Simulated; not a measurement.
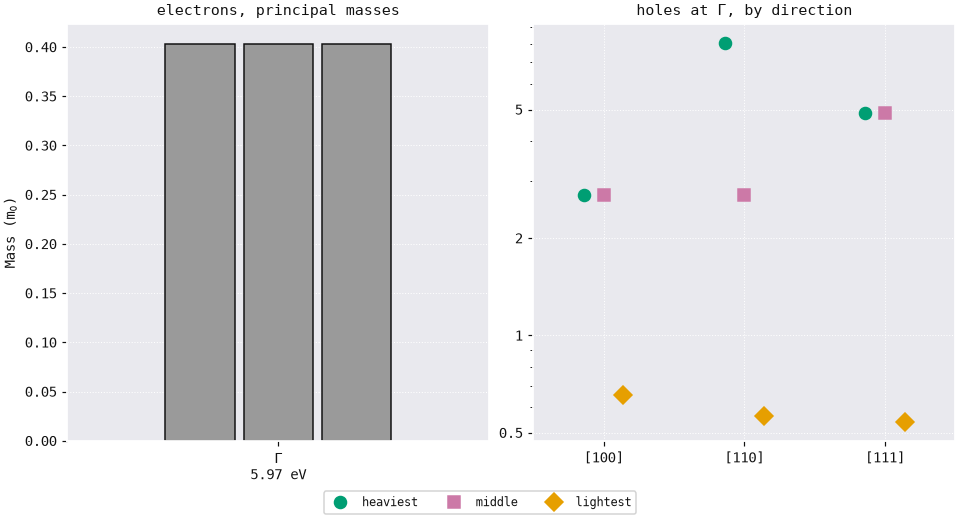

Effective masses at the band extrema of rocksalt NaCl, space group Fm-3m, 2 atoms in the primitive cell, in a cell relaxed beforehand (cubic a = 5.608 Å), in units of the free-electron mass, from finite differences of the levels. Left, the three principal masses of each conduction valley, with its energy above the valence top; right, the masses of the bands that meet at the valence top.

Computed with an electronic-structure code: r2SCAN, all-electron LAPW, no spin polarisation, no spin-orbit coupling, 8×8×8 k mesh.

Question: What are the masses of the lowest valley?

Answer: It lies at Γ, 5.97 eV above the valence top, and is isotropic with m* = 0.403.

Question: How do the hole masses depend on direction?

Answer: Along [100] 2.72, 2.72 and 0.655; along [110] 8.03, 2.72 and 0.565; along [111] 4.87, 4.87 and 0.54.

LDA, GGA and most meta-GGA functionals understate gaps. Without spin-orbit coupling the bands that meet at the top aren't the heavy and light holes of experiment. An understated gap makes light masses too light.

Cost: the run behind this (2 atoms in its input, 2 SCF iterations) needed 1.7 s of wall time on one thread of AMD EPYC 9R45 (Zen 5), with a peak memory of 0.32 GiB. The host was shared with other jobs. The program was a development build.
